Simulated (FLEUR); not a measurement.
**Energy of Rb along an even scaling of the cell**

System: Rb (Im-3m, 1 atom in the cell).
Method: Kohn-Sham DFT of a periodic cell, PBE, all-electron, no spin polarisation (FLEUR MaX-R8.1 (later development tree)).

The 7 runs differ only in the geometry, by an even scaling of the cell at fixed fractional positions. The structure derives from an entry of the Crystallography Open Database.

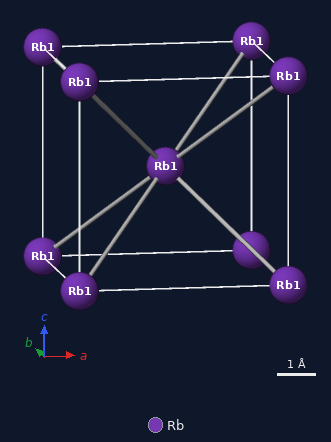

Figure 1. The structure of run 4 (ball-and-stick view of the cell 2 times as large as that of the calculation, set on its symmetry axes, seen slightly off an axis; atoms are numbered from 1 in the order of the input).

**Input of run 4**
```
<?xml version="1.0" encoding="UTF-8" standalone="no"?>
<fleurInput fleurInputVersion="0.39">
   <comment>
      Rb                                                                                                  
   </comment>
   <calculationSetup>
      <cutoffs Kmax="3.8" Gmax="11.8" GmaxXC="11.8" numbands="0"/>
      <scfLoop itmax="60" minDistance="0.00001" maxIterBroyd="15" imix="Anderson" alpha="0.05" precondParam="0.0" spinf="2.0" sdNocoIR="T"/>
      <coreElectrons ctail="T" frcor="F" kcrel="0" coretail_lmax="0"/>
      <xcFunctional name="pbe" relativisticCorrections="F"/>
      <magnetism jspins="1"/>
      <soc l_soc="F" theta="0.0" phi="0.0" spav="F"/>
      <expertModes spex="0" secvar="F"/>
      <geometryOptimization l_f="T" forcealpha="1.0" forcemix="BFGS" epsdisp="0.0005" epsforce="0.0002"/>
      <ldaU l_linMix="F" mixParam="0.05" spinf="1.0"/>
   </calculationSetup>
   <cell>
      <bzIntegration valenceElectrons="9.0" mode="hist" fermiSmearingEnergy="0.00183747">
         <kPointListSelection listName="default-1"/>
         <!-- k-points included here -->
         <xi:include xmlns:xi="http://www.w3.org/2001/XInclude" href="kpts.xml"> </xi:include>
      </bzIntegration>
      <!-- symmetry operations included here -->
      <xi:include xmlns:xi="http://www.w3.org/2001/XInclude" href="sym.xml"> </xi:include>
      <bulkLattice scale="1.0">
         <bravaisMatrix>
            <row-1>   -5.2959574641914999     5.2959574641914999     5.2959574641914999</row-1>
            <row-2>    5.2959574641914999    -5.2959574641914999     5.2959574641914999</row-2>
            <row-3>    5.2959574641914999     5.2959574641914999    -5.2959574641914999</row-3>
         </bravaisMatrix>
      </bulkLattice>
   </cell>
   <atomSpecies>
      <species name="Rubidium (Rb)" element="Rb" atomicNumber="37">
         <mtSphere radius="2.66" gridPoints="879" logIncrement="0.014"/>
         <atomicCutoffs lmax="11" lnonsphr="8"/>
         <electronConfig flipSpins="F">
            <coreConfig>(1s1/2) (2s1/2) (2p1/2) (2p3/2) (3s1/2) (3p1/2) (3p3/2) (3d3/2) (3d5/2)</coreConfig>
            <valenceConfig>(4s1/2) (4p1/2) (4p3/2) (5s1/2)</valenceConfig>
            <stateOccupation state="(5s1/2)" spinUp="0.500000" spinDown="0.500000"/>
         </electronConfig>
         <energyParameters s="5" p="4" d="4" f="4"/>
         <lo type="SCLO" l="0" n="4" eDeriv="0"/>
         <lo type="HELO" l="1" n="5" eDeriv="0"/>
         <lo type="HELO" l="1" n="5" eDeriv="1"/>
         <lo type="SCLO" l="2" n="4" eDeriv="2"/>
         <lo type="SCLO" l="3" n="4" eDeriv="2"/>
      </species>
   </atomSpecies>
   <atomGroups>
      <atomGroup species="Rubidium (Rb)">
         <relPos label="                   1">.0000000000 .0000000000 .0000000000</relPos>
         <force calculate="T" relaxXYZ="TTT"/>
      </atomGroup>
   </atomGroups>
   <output dos="F" band="F" slice="F">
      <checks vchk="F" cdinf="F"/>
      <bandDOS minEnergy="-.5*Htr" maxEnergy="0.5*Htr" sigma="0.015" storeEVData="T"/>
      <vacuumDOS vacdos="F" integ="F" star="F" nstars="0" locx1="0.0" locy1="0.0" locx2="0.0" locy2="0.0" nstm="0" tworkf="0.0"/>
      <unfoldingBand unfoldBand="F" supercellX="1" supercellY="1" supercellZ="1"/>
      <plotting iplot="0" polar="F">
         <plot TwoD="T" vec1="  1.0  0.0  0.0" vec2="  0.0  1.0  0.0" vec3="  0.0  0.0  1.0" zero="  0.0  0.0  0.0" file="plot"/>
      </plotting>
      <chargeDensitySlicing numkpt="0" minEigenval="0.0" maxEigenval="0.0" nnne="0" pallst="F"/>
      <specialOutput eonly="F"/>
      <moessbauerParams electricFieldGradient="T" isomerShift="T" coreHyperfine="T" valenceHyperfine="T"/>
      <magneticCircularDichroism mcd="F" energyLo="-10.0" energyUp="0.0"/>
   </output>
  <!-- We include the file relax.xml here to enable relaxations (see documentation) -->
  <xi:include xmlns:xi="http://www.w3.org/2001/XInclude" href="relax.xml"> <xi:fallback/> </xi:include>
</fleurInput>
```

Command:
```bash
inpgen -f crystal.txt -profile fastHighL; fleur_MPI
```

Lattice vectors (Å) and fractional positions of run 4:
```
  -2.802500    2.802500    2.802500
   2.802500   -2.802500    2.802500
   2.802500    2.802500   -2.802500
Rb  0.000000  0.000000  0.000000
```

Run 6 has the same physical settings and fractional positions; its lattice vectors (Å) are:
```
  -2.839379    2.839379    2.839379
   2.839379   -2.839379    2.839379
   2.839379    2.839379   -2.839379
```

**Results, with one run withheld**

```csv
run,volume per atom (Å³),"free energy per atom, from the lowest run given (meV)"
1,82.761,7.20
2,84.522,4.23
3,86.283,2.09
4,88.043,0.70
5,89.804,0.00
6,91.565,?
7,93.326,0.42
```

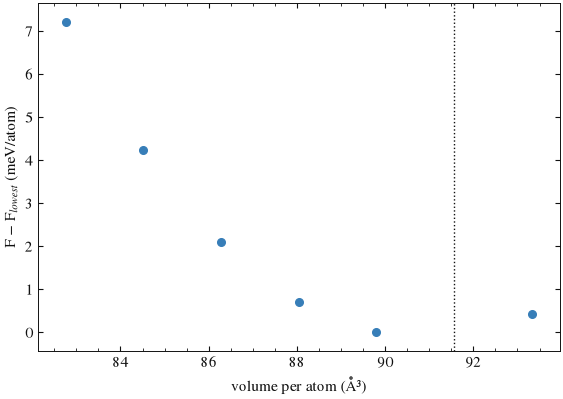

Figure 2. Free energy per atom of the runs given; the dotted line marks run 6.

Estimate the energy of run 6 from the others.

A cubic polynomial in V^(−2/3) (the Birch–Murnaghan form), fitted to the 6 runs given, misses them by under 0.01 meV per atom. With x = V^(−2/3) − 0.05080 Å⁻², it reads F = 1.1709 + 1924.8 x + 7.1641e+05 x² − 1.9129e+06 x³ (meV per atom). At run 6 it gives −0.08 meV per atom, and the run itself gives −0.07. The fit has its minimum at 90.901 Å³ per atom, where V d²F/dV² gives 2.78 GPa: the bulk modulus at this level, since symmetry fixes the shape and the positions.

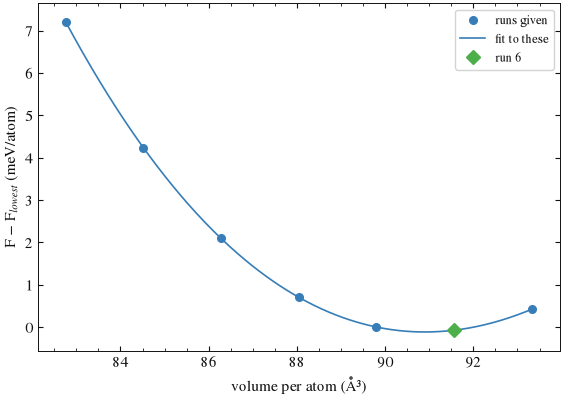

Figure 3. The fit and the withheld run.

**Output (run 6)**
```
Welcome to FLEUR        (www.flapw.de)
      MaX-Release 8.1          (www.max-centre.eu)

 ========== k-point set info ==========
 Selected k-point list: default-1
 k-point list type: mesh
 7 x 7 x 7
 Number of k points: 20

 ------------Calculation Setup---------------------------
 Number of MPI-tasks      :            1
 Number of PE/node        :            1
 Number of OMP-threads    :            1
 Most efficient MPI parallelization for:
           1           2           4           5          10          20
 Additional eigenvalue parallelization possible
 Number of basis functions:          638
 Approximate size of matrices (H+S) per k-point:         0.006 GB
 --------------------------------------------------------

 Iteration:     1   Distance:       0.76709912 me/bohr^3

 Iteration:     2   Distance:       0.72523556 me/bohr^3

 Iteration:     3   Distance:       0.27594300 me/bohr^3

 Iteration:     4   Distance:       0.16056481 me/bohr^3

 Iteration:     5   Distance:       0.05340370 me/bohr^3

 Iteration:     6   Distance:       0.01641129 me/bohr^3

 Iteration:     7   Distance:       0.01520577 me/bohr^3

 Iteration:     8   Distance:       0.00116188 me/bohr^3

 Iteration:     9   Distance:       0.00011973 me/bohr^3

 Iteration:    10   Distance:       0.00013446 me/bohr^3

 Iteration:    11   Distance:       0.00000598 me/bohr^3

 ********************************************************************
 Run finished successfully
 Stop message:
   all done
 ********************************************************************
```

Wall times: PBE equation of state (6 runs), 23 to 27 s each; PBE single point, 31 s. They ran on one thread of Arm Neoverse V1. This isn't a like-for-like benchmark. The hosts were shared with other jobs, which can slow a run.
